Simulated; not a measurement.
**Phonons of AlN (F-43m) against volume**

Aim: how do the optical modes of AlN (F-43m) move with volume?

Calculated with an electronic-structure code; DFT LDA, scalar-relativistic, plane waves, PAW; PAW set soft_1.

### Step 1. Set-up

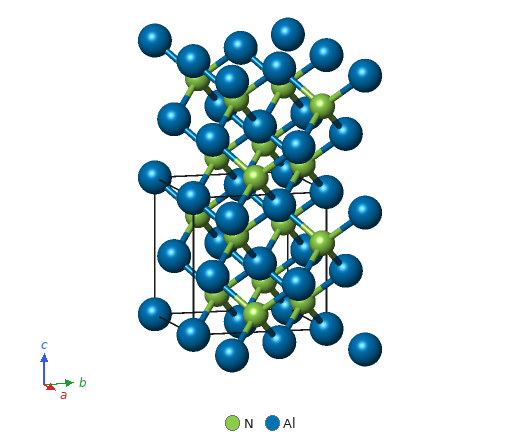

Start, viewed slightly off an axis; nitrogen green, aluminium blue. 2×1×2 cells are drawn. This picture shows the conventional cell, with its axes. Bonds to atoms that aren't drawn are left out. Some periodic images of atoms are drawn too.

Structure file:

```
N Al
1.0
     0.00000    2.18399    2.18399
     2.18399    0.00000    2.18399
     2.18399    2.18399    0.00000
N Al
1 1
Direct
  0.25000 0.25000 0.25000
  0.00000 0.00000 0.00000
```

### Step 2. Bringing the structure to rest

Harmonic phonons are second derivatives at a point where the forces vanish, and they are wanted at zero stress, so atoms and cell are relaxed first.

Contents of input.yaml:

```yaml
crystal:
  lattice:
    - [0.0, 2.1839935596, 2.1839935596]
    - [2.1839935596, 0.0, 2.1839935596]
    - [2.1839935596, 2.1839935596, 0.0]
  atoms:
    - { symbol: "N", position: [0.25, 0.25, 0.25] }
    - { symbol: Al, position: [0.0, 0.0, 0.0] }
kpoints:
  mp_grid: { grid: [10, 10, 10] }
hamiltonian:
  xc: lda
  pseudopotentials: { kind: paw, paw: { folder: soft_1 }, xc_functional: pbe }
scf:
  occupations: { method: gaussian, width: 0.02 }
output:
  forces: true
  stress: true
  eigenvalues: true
relax:
  adjacent_minimum: "off"
  f_tol: 0.005
  max_steps: 80
  cell: { stress_tol: 0.05 }
```

Command:

```bash
> dft run input.yaml --threads 4 --pin off --max-ram 10240MiB --backend cpu --events-out ev --progress --plain --runs-dir out
```

Numbers of over 12 decimals in the logs are rounded to 6 here.

Log:

```text
Engine: dft, x86_64-unknown-linux-gnu
Pseudopotentials: kind: paw
Pseudopotential: N, paw, valence charge 5, recommended cutoff 420 eV (normal), soft_1/N.paw
Pseudopotential: Al, paw, valence charge 3, recommended cutoff 420 eV (normal), soft_1/Al.paw
Functional definition: SPW92
  exchange = slater_x
  correlation = pw_c
Crystal: 2 atoms, lattice volume = 20.835 Å³
Basis set: ecut = 420 eV, 411 PW (Γ)
Bands: 8, of which v1, the nominal top of the filled ones, is band 4 counted from 1 (3 counted from 0)
Symmetry: 24 space group operations
Space group: F-43m (ITA 216), of the structure as read, at distance tolerance 2.8e-5 Å
k-points: 47 of 1000 (time reversal used)
Non-local potential: N, projectors of the file, l = 0: 2, l = 1: 2, l = 2: 1
Non-local potential: Al, projectors of the file, l = 0: 2, l = 1: 2, l = 2: 1
PAW form: soft (Blöchl's): semilocal exchange-correlation on the pseudo side does not see the compensation charge
PAW frozen core: N, regenerated for the run's functional, and the local potential with it (the file was generated under x = pbe(κ = 0.804, μ = 0.219515), c = pbe(β = 0.066725))
PAW frozen core: Al, regenerated for the run's functional, and the local potential with it (the file was generated under x = pbe(κ = 0.804, μ = 0.219515), c = pbe(β = 0.066725))
PAW one-centre angular grid: N, 110 points (default); XC on 64 Gauss nodes
PAW one-centre angular grid: Al, 110 points (default); XC on 64 Gauss nodes
Initial density: superposition of atomic densities (chi_scale 0.1, normalization cell, long waves kept (reshape's long-wave potential 0.00 eV rms))
Initial wavefunctions: pseudopotential atomic-orbital guess
Functional: x = slater, c = lda
SCF iter   1: F=—  HF=-891.283016 eV  |F-HF|=—  |Δ(HF+E_count)|=         —  Δρ=1.34e-1  dr2=4.56e0  ethr=3.10e-3  ⟨swp⟩=4.6  Hψ=2749  notcnv=0
preconditioner: auto → none  [insulator: Δε(μ)=5.576 eV  Ē_g=16.419 eV  σ=0.020 eV  W_gap=1.00  n_scr=0 (ndim 8)  ℏωp=23.0 eV  f_vac=0.000  D(μ)=0.00/eV (n_scr^D=0)  ε∞_Penn≈3.0]
SCF iter   2: F=—  HF=-890.059087 eV  |F-HF|=—  |Δ(HF+E_count)|=    1.22e0  Δρ=7.75e-2  dr2=7.73e-1  ethr=3.10e-3  ⟨swp⟩=3.0  Hψ=1257  notcnv=0
SCF iter   3: F=—  HF=-889.827001 eV  |F-HF|=—  |Δ(HF+E_count)|=   2.32e-1  Δρ=2.20e-2  dr2=5.21e-2  ethr=3.10e-3  ⟨swp⟩=2.4  Hψ=907  notcnv=0
SCF iter   4: F=—  HF=-889.807046 eV  |F-HF|=—  |Δ(HF+E_count)|=   2.00e-2  Δρ=1.00e-3  dr2=7.65e-5  ethr=6.51e-4  ⟨swp⟩=2.0  Hψ=619  notcnv=0
SCF iter   5: F=—  HF=-889.807007 eV  |F-HF|=—  |Δ(HF+E_count)|=   3.90e-5  Δρ=2.82e-4  dr2=5.58e-6  ethr=9.56e-7  ⟨swp⟩=2.0  Hψ=556  notcnv=0
SCF iter   6: F=-889.807003 eV  HF=-889.807003 eV  |F-HF|=3.82e-8  |Δ(HF+E_count)|=   3.43e-6  Δρ=2.78e-5  dr2=7.66e-8  ethr=1.25e-9  ⟨swp⟩=2.2  Hψ=1375  notcnv=0
SCF 1 converged in 6 iterations: F = -889.807003 eV  dr2 = 7.66e-8
  greatest PAW one-centre occupation: 0.782 electrons in one spin orbital (limit 2), on the N atom at site 0 (counted from 0), in its partial waves of l = 0
relax step   1: F+E_penalty+E_count = -889.80700307 eV  Δ(F+E_penalty+E_count) = +0.000e0 eV  max|allowed force component| = 2.498e-16 eV/Å  Δτ_max = 0.0000 Å  P = -3.622 GPa  Ω = 20.835 Å³  (6 SCF iters, dr2 threshold 1.00e-7 eV, accepted)
Crystal: 2 atoms, lattice volume = 20.652 Å³
Initial density: handed on by an earlier stage of this run
Initial wavefunctions: those handed on with the density
iter 1 solved again at ethr=1.27e-5 eV; its pass at ethr=3.10e-3 eV (dr2=1.01e-3 eV) is discarded
SCF iter   1: F=—  HF=-889.810875 eV  |F-HF|=—  |Δ(HF+E_count)|=         —  Δρ=2.08e-3  dr2=1.02e-3  ethr=1.27e-5  ⟨swp⟩=1.0  Hψ=3045  notcnv=0
preconditioner: auto → none  [insulator: Δε(μ)=3.278 eV  Ē_g=15.313 eV  σ=0.020 eV  W_gap=1.00  n_scr=0 (ndim 8)  ℏωp=23.1 eV  f_vac=0.000  D(μ)=0.00/eV (n_scr^D=0)  ε∞_Penn≈3.3]
SCF iter   2: F=—  HF=-889.810605 eV  |F-HF|=—  |Δ(HF+E_count)|=   2.70e-4  Δρ=1.03e-3  dr2=1.56e-4  ethr=1.27e-5  ⟨swp⟩=2.2  Hψ=708  notcnv=0
SCF iter   3: F=—  HF=-889.810553 eV  |F-HF|=—  |Δ(HF+E_count)|=   5.13e-5  Δρ=1.91e-4  dr2=5.20e-6  ethr=1.96e-6  ⟨swp⟩=2.5  Hψ=541  notcnv=0
SCF iter   4: F=-889.810550 eV  HF=-889.810550 eV  |F-HF|=4.85e-9  |Δ(HF+E_count)|=   3.66e-6  Δρ=1.30e-5  dr2=1.68e-8  ethr=2.50e-9  ⟨swp⟩=2.7  Hψ=1430  notcnv=0
SCF 2 converged in 4 iterations: F = -889.810550 eV  dr2 = 1.68e-8
relax step   2: F+E_penalty+E_count = -889.81054969 eV  Δ(F+E_penalty+E_count) = -3.547e-3 eV  max|allowed force component| = 5.551e-17 eV/Å  Δτ_max = 0.0000 Å  P = -1.825 GPa  Ω = 20.652 Å³  energy of the carried Pulay correction = +4.296e-4 eV  (4 SCF iters, dr2 threshold 2.00e-7 eV, accepted)
Crystal: 2 atoms, lattice volume = 20.469 Å³
iter 1 solved again at ethr=1.31e-5 eV; its pass at ethr=3.10e-3 eV (dr2=1.05e-3 eV) is discarded
SCF iter   1: F=—  HF=-889.812339 eV  |F-HF|=—  |Δ(HF+E_count)|=         —  Δρ=2.13e-3  dr2=1.06e-3  ethr=1.31e-5  ⟨swp⟩=1.0  Hψ=3044  notcnv=0
preconditioner: auto → none  [insulator: Δε(μ)=3.282 eV  Ē_g=15.400 eV  σ=0.020 eV  W_gap=1.00  n_scr=0 (ndim 8)  ℏωp=23.2 eV  f_vac=0.000  D(μ)=0.00/eV (n_scr^D=0)  ε∞_Penn≈3.3]
SCF iter   2: F=—  HF=-889.812058 eV  |F-HF|=—  |Δ(HF+E_count)|=   2.81e-4  Δρ=1.03e-3  dr2=1.57e-4  ethr=1.31e-5  ⟨swp⟩=2.2  Hψ=709  notcnv=0
SCF iter   3: F=—  HF=-889.812006 eV  |F-HF|=—  |Δ(HF+E_count)|=   5.16e-5  Δρ=1.91e-4  dr2=5.13e-6  ethr=1.96e-6  ⟨swp⟩=2.5  Hψ=541  notcnv=0
SCF iter   4: F=-889.812002 eV  HF=-889.812002 eV  |F-HF|=4.50e-9  |Δ(HF+E_count)|=   3.74e-6  Δρ=1.31e-5  dr2=1.67e-8  ethr=2.50e-9  ⟨swp⟩=2.7  Hψ=1440  notcnv=0
SCF 3 converged in 4 iterations: F = -889.812002 eV  dr2 = 1.67e-8
  greatest PAW one-centre occupation: 0.783 electrons in one spin orbital (limit 2), on the N atom at site 0 (counted from 0), in its partial waves of l = 0
relax step   3: F+E_penalty+E_count = -889.81200247 eV  Δ(F+E_penalty+E_count) = -1.453e-3 eV  max|allowed force component| = 1.295e-16 eV/Å  Δτ_max = 0.0000 Å  P = +0.046 GPa  Ω = 20.469 Å³  energy of the carried Pulay correction = +8.618e-4 eV  (4 SCF iters, dr2 threshold 2.00e-7 eV, accepted)
Initial wavefunctions: pseudopotential atomic-orbital guess (no wavefunctions were taken with the density)
iter 1 solved again at ethr=5.11e-8 eV; its pass at ethr=3.10e-3 eV (dr2=4.09e-6 eV) is discarded
SCF iter   1: F=—  HF=-889.811239 eV  |F-HF|=—  |Δ(HF+E_count)|=         —  Δρ=9.01e-5  dr2=2.61e-7  ethr=5.11e-8  ⟨swp⟩=2.8  Hψ=3879  notcnv=0
preconditioner: auto → none  [insulator: Δε(μ)=3.249 eV  Ē_g=15.384 eV  σ=0.020 eV  W_gap=1.00  n_scr=0 (ndim 8)  ℏωp=23.2 eV  f_vac=0.000  D(μ)=0.00/eV (n_scr^D=0)  ε∞_Penn≈3.3]
SCF iter   2: F=—  HF=-889.811238 eV  |F-HF|=—  |Δ(HF+E_count)|=   4.07e-7  Δρ=4.23e-5  dr2=7.37e-8  ethr=3.27e-9  ⟨swp⟩=2.6  Hψ=544  notcnv=0
SCF iter   3: F=—  HF=-889.811238 eV  |F-HF|=—  |Δ(HF+E_count)|=   1.67e-8  Δρ=1.74e-5  dr2=1.33e-8  ethr=9.22e-10  ⟨swp⟩=2.1  Hψ=522  notcnv=0
SCF iter   4: F=—  HF=-889.811238 eV  |F-HF|=—  |Δ(HF+E_count)|=   1.31e-9  Δρ=1.19e-6  dr2=6.43e-11  ethr=1.67e-10  ⟨swp⟩=2.6  Hψ=554  notcnv=0
SCF iter   5: F=-889.811238 eV  HF=-889.811238 eV  |F-HF|=1.14e-13  |Δ(HF+E_count)|=  3.02e-11  Δρ=2.05e-8  dr2=4.11e-14  ethr=1.00e-12  ⟨swp⟩=4.6  Hψ=1172  notcnv=0
SCF 4 converged in 5 iterations: F = -889.811238 eV  dr2 = 4.11e-14
relax step   4: F+E_penalty+E_count = -889.81123832 eV  Δ(F+E_penalty+E_count) = +7.642e-4 eV  max|allowed force component| = 1.041e-16 eV/Å  Δτ_max = 0.0000 Å  P = -0.030 GPa  Ω = 20.469 Å³  stress off target by 3.00e-2 GPa  SCF on the basis re-selected at this cell (its energy is not comparable with the rows above)  (5 SCF iters)
basis re-selected at this cell: Δ(F+E_penalty+E_count) = +7.642e-4 eV, ΔP = -0.076 GPa vs the last step (what re-selecting the basis moved, of the pressure what is left beyond the Pulay correction that the steps carried, after the strain that the cell walked since its last selection, with what the two solves' SCF thresholds leave and, on support functions, any second-order correction that the steps lacked; it is no m [...]
SCF converged after 5 iterations
Free energy (F): -889.811238 eV
Harris-Foulkes:  -889.811238 eV  (|F-HF|=1.14e-13)
Internal energy: -889.811238 eV  (E = F + TS)
E sigma→0 (E₀):  -889.811238 eV
Fermi energy:    8.478881 eV
--- Per-component energies (eV) ---
  E_band       = 14.515828
  E_kinetic    = 156.772693
  E_local      = -208.064094  (includes V_loc(G=0)·N_el)
  E_nonlocal   = 46.757490
  E_hartree    = 75.724073
  E_xc         = -98.120220
  E_vxc        = -106.821848  (∫ρ·V_xc dr)
  E_paw        = -564.659863  (= ΣΔE_a)
  E_vpaw       = -25.577449  (= ΣTr[D̂ρ^β])
  E_aug_tail   = 0.000892  (compensation charges beyond the density's cutoff)
  E_ewald      = -298.357969
  E_core_change = 0.135761  (= ΣΔE_core)
  E_smearing   = -0.000000  (= −TS)
  E_closure    = -0.000000  (closes the sum)
  Σ components = -889.811238   (vs F -889.811238, Δ=0.00e0)
--- Forces (eV/Å), atoms counted from 1 ---
  atom   1  N     -0.00000000     0.00000000     0.00000000
  atom   2  Al     0.00000000    -0.00000000    -0.00000000
  max |Σ_I F_I| component: 9.71e-17 eV/Å
--- Stress (GPa, compression-positive) ---
       -0.029996       0.000000       0.000000
        0.000000      -0.029996       0.000000
        0.000000       0.000000      -0.029996
  P = ⅓ Tr σ = -0.0300 GPa (-0.300 kbar)
--- Band table (eV; the first three rows and the last of 47) ---
  k-point 0: bands = ["-8.0597", "6.8541", "6.8541", "6.8541", "11.2398", "19.3829", "19.3829", "19.3829"]
  k-point 1: bands = ["-7.9074", "6.0497", "6.8021", "6.8021", "11.8803", "19.0001", "19.5163", "19.5163"]
  k-point 2: bands = ["-7.4729", "4.4316", "6.6725", "6.6725", "12.9745", "18.2132", "19.4350", "19.4350"]
  k-point 46: bands = ["-5.1632", "2.7055", "3.6905", "4.1736", "12.5314", "17.6548", "19.2552", "19.5180"]
--- Relaxed structure (3 steps of the walk, 3 accepted, 1 SCFs on fresh bases) ---
  F+E_penalty+E_count = -889.81123832 eV   max|allowed force component| = 1.041e-16 eV/Å   (the final SCF, on the basis selected at the relaxed cell)
  cell:  # Å, volume = 20.4692 Å³
    - [0, 2.171151, 2.171151]
    - [2.171151, 0, 2.171151]
    - [2.171151, 2.171151, 0]
  atoms:
    - { symbol: N, position: [0.25, 0.25, 0.25] }
    - { symbol: Al, position: [0, 0, 0] }
```

The job ended after 1.3 s (4 threads of AMD EPYC 7B13 (Zen 3), shared host; peak memory 0.34 GiB).

The steps of the relaxation:

```tsv
step	energy less that of the first step (eV)	largest force component (eV/Å)	pressure (GPa)	volume (Å³)
1	0.0000	0.0000	-3.62	20.83
2	-0.0035	0.0000	-1.82	20.65
3	-0.0050	0.0000	0.05	20.47
4*	-0.0042	0.0000	-0.03	20.47
```

Relaxation steps marked * repeat the geometry before them on a plane-wave basis chosen anew for their cell, so energy and pressure can jump there.

The run keeps the 24 symmetry operations that it works with, so distortions that break them were not tested.

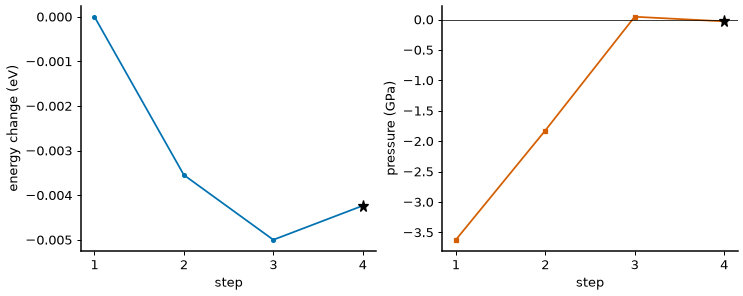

Energy and pressure along the relaxation. Stars mark steps on a basis chosen anew.

```tsv
conventional cell, symmetrised	before	after	change
a (Å)	4.368	4.342	-0.6 %
b (Å)	4.368	4.342	-0.6 %
c (Å)	4.368	4.342	-0.6 %
volume (Å³/atom)	10.42	10.23	-1.8 %
```

The relaxed structure:

```
N Al
1.0
     0.00000    2.17115    2.17115
     2.17115    0.00000    2.17115
     2.17115    2.17115    0.00000
N Al
1 1
Direct
  0.25000 0.25000 0.25000
  0.00000 0.00000 0.00000
```

Numbers from this step:

| Item | Value |
| --- | --- |
| pressure | -0.03000 GPa |
| gap on the k-mesh | 3.250 eV |
| volume per atom | 10.23 Å³ |

In this step the volume went from 10.42 to 10.23 Å³/atom.

### Step 3. Tight relaxation

Phonons need small forces and stress, so the relaxation is finished with tight tolerances on 12×12×12 k points.

Contents of input.yaml:

```yaml
crystal:
  lattice:
    - [0.0, 2.171151176, 2.171151176]
    - [2.171151176, 0.0, 2.171151176]
    - [2.171151176, 2.171151176, 0.0]
  atoms:
    - { symbol: "N", position: [0.25, 0.25, 0.25] }
    - { symbol: Al, position: [0.0, 0.0, 0.0] }
kpoints:
  mp_grid: { grid: [12, 12, 12] }
hamiltonian:
  xc: lda
  pseudopotentials: { kind: paw, paw: { folder: soft_1 }, xc_functional: pbe }
scf:
  occupations: { method: fixed }
output:
  forces: true
  stress: true
  eigenvalues: true
  write_density: true
  write_potential: true
  elf: true
  volumetric_format: npy
relax:
  adjacent_minimum: "off"
  f_tol: 0.001
  max_steps: 60
  cell: { stress_tol: 0.01 }
```

Log:

```text
[...]
Crystal: 2 atoms, lattice volume = 20.469 Å³
Basis set: ecut = 420 eV, 411 PW (Γ)
Bands: 8, of which v1, the nominal top of the filled ones, is band 4 counted from 1 (3 counted from 0)
Symmetry: 24 space group operations
[...]
k-points: 72 of 1728 (time reversal used)
[...]
-0.000000       0.000000       0.000868
  P = ⅓ Tr σ = 0.0009 GPa (0.009 kbar)
--- Band table (eV; the first three rows and the last of 72) ---
[...]
--- Relaxed structure (3 steps of the walk, 3 accepted, 1 SCFs on fresh bases) ---
[...]
cell:  # Å, volume = 20.4662 Å³
    - [0, 2.171045, 2.171045]
    - [2.171045, 0, 2.171045]
    - [2.171045, 2.171045, 0]
  atoms:
    - { symbol: N, position: [0.25, 0.25, 0.25] }
    - { symbol: Al, position: [0, 0, 0] }
[key lines of the parts left out:]
SCF converged after 4 iterations
Free energy (F): -889.811233 eV
Fermi energy:    6.855612 eV
```

Elapsed: 1.5 s, on 4 threads; peak memory 0.36 GiB; 4.9 s of CPU time.

Little changed from the start: no atom moved by 0.005 Å and no cell edge by 0.1 %.

This step gave:

| Property | Result |
| --- | --- |
| pressure | 8.68e-4 GPa |

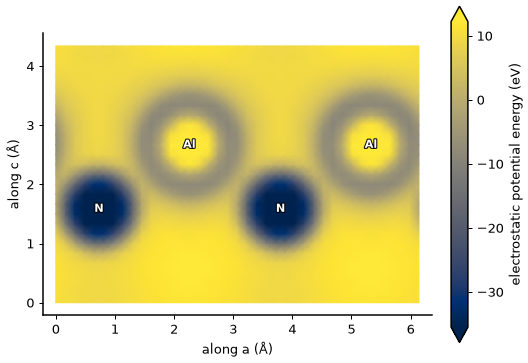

Electrostatic potential energy in the ac plane of a cell with a along [110], b along [-110] and c along [001] of the cube at fractional y = 0.000, with atoms of N and Al within 0.2 Å of it. With pseudopotentials it is smooth inside the atoms' cores, unlike the true potential. The map starts off the cell's origin, so that atoms lie inside it.

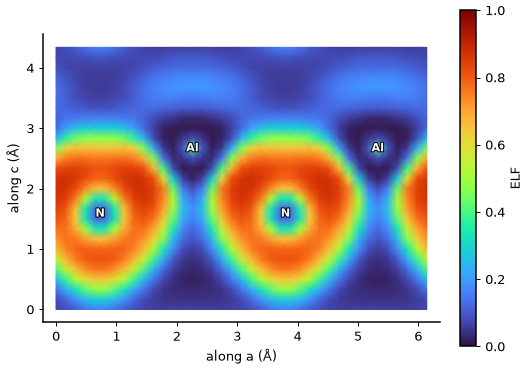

ELF in the ac plane of a cell with a along [110], b along [-110] and c along [001] of the cube at fractional y = 0.000, with atoms of N and Al within 0.2 Å of it. It is the smooth field of the valence electrons, not physical close to the nuclei. The map starts off the cell's origin, so that atoms lie inside it.

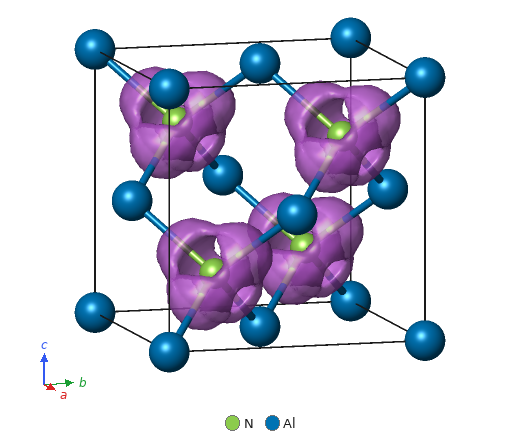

Surface of ELF = 0.8. Bonds to atoms that aren't drawn are left out.

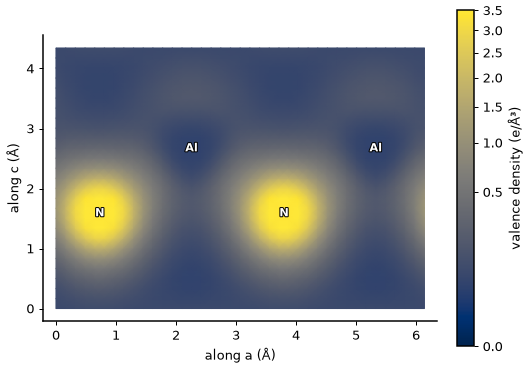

Valence density in the ac plane of a cell with a along [110], b along [-110] and c along [001] of the cube at fractional y = 0.000, with atoms of N and Al within 0.2 Å of it. It is the smooth field of the valence electrons, not physical close to the nuclei. The map starts off the cell's origin, so that atoms lie inside it. The colour scale is stretched toward low values.

The forces vanish by symmetry and the pressure is 0.001 GPa, within the tolerances set. The cell now holds 10.23 Å³/atom.

(Continued in part 2 of 3.)

[Logs are printed without paths, hosts, clocks, repeated set-up lines and the standing remarks that a program may print on its own settings, such as how far it seeks lower states.]

[Hosts, paths, dates, database ids (printed as entryN), source tags and the programs' standing remarks are cut or masked in the printed files.]
